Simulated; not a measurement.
# Cr on the Ga site in GaP: how the atoms around it move

Cr on the Ga site in GaP, a crystal with space group F4̄3m: charge state −1, in a supercell of 128 atoms whose total spin moment was set to 4 μB. The atoms were relaxed with PBE.

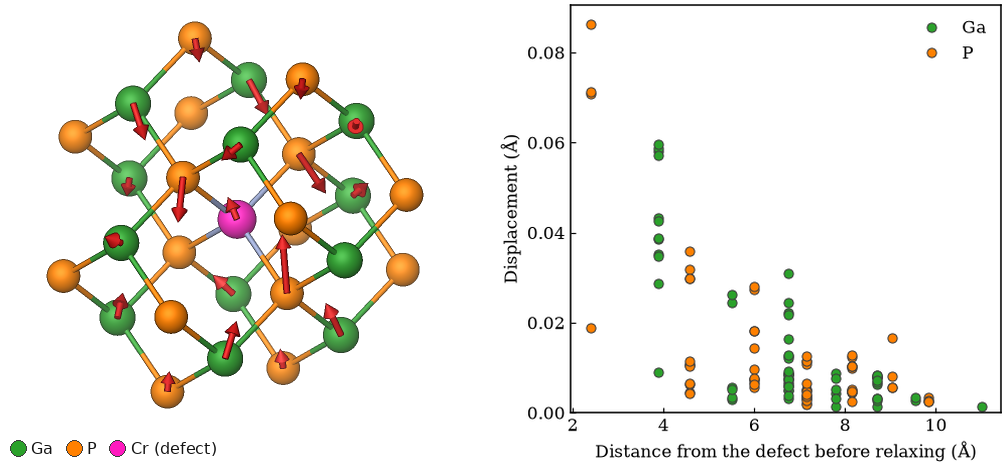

Left: the surroundings of the defect before relaxing, with arrows 17 times as long as the displacements. Right: how far each other atom moves.

The nearest neighbours of the Cr atom are four P. Their distance from it shrinks from 2.38 to 2.36 Å on average. Most of their motion is sideways. The largest displacement of another atom is 0.09 Å; beyond 7.8 Å, half the shortest distance between a defect and its periodic image, no atom moves by more than 0.02 Å.

Measured cost: 27 s on 1 × NVIDIA GB200 (shared by up to 2 runs) with 32 threads of Arm Neoverse V2, shared host (relaxation of atoms, PBE, spin-polarised, CrGa63P64, 128 atoms, charge -1, k-mesh 1×1×1, cutoff 420 eV).
